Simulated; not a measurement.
# Thermal expansion of CaO

Lime (CaO), cubic, space group Fm3̄m (No. 225), with a = 4.708 Å. Computed with LDA phonons from the program in the quasi-harmonic approximation.

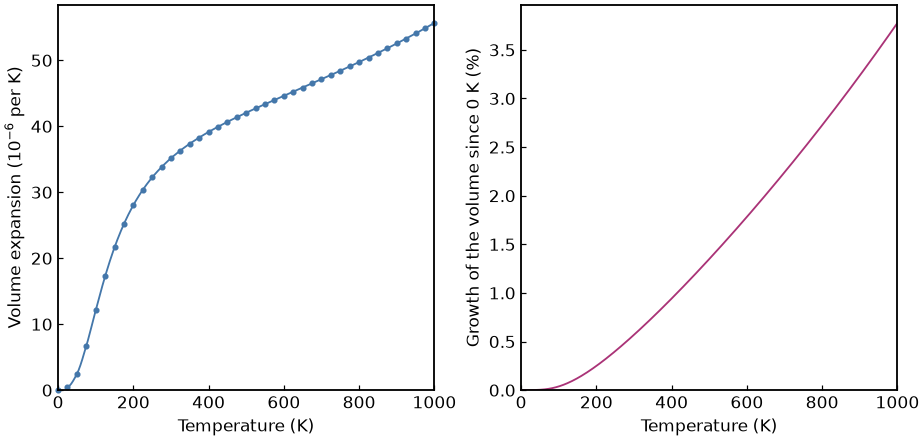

At 300 K the volume grows by 35.2 × 10⁻⁶ per kelvin, which is 11.7 × 10⁻⁶ for a length. From 0 to 1000 K the volume grows by 3.78 % in all. The quasi-harmonic approximation behind this lets the phonons depend on the volume and on nothing else, which fails near melting.

Cost of the run (DFPT phonons, LDA, CaO, 2 atoms, k-mesh 8×8×8, cutoff 420 eV, q-mesh 4×4×4): 27 s of wall time on 4 threads of Intel Xeon Platinum 8488C (Sapphire Rapids), shared host.
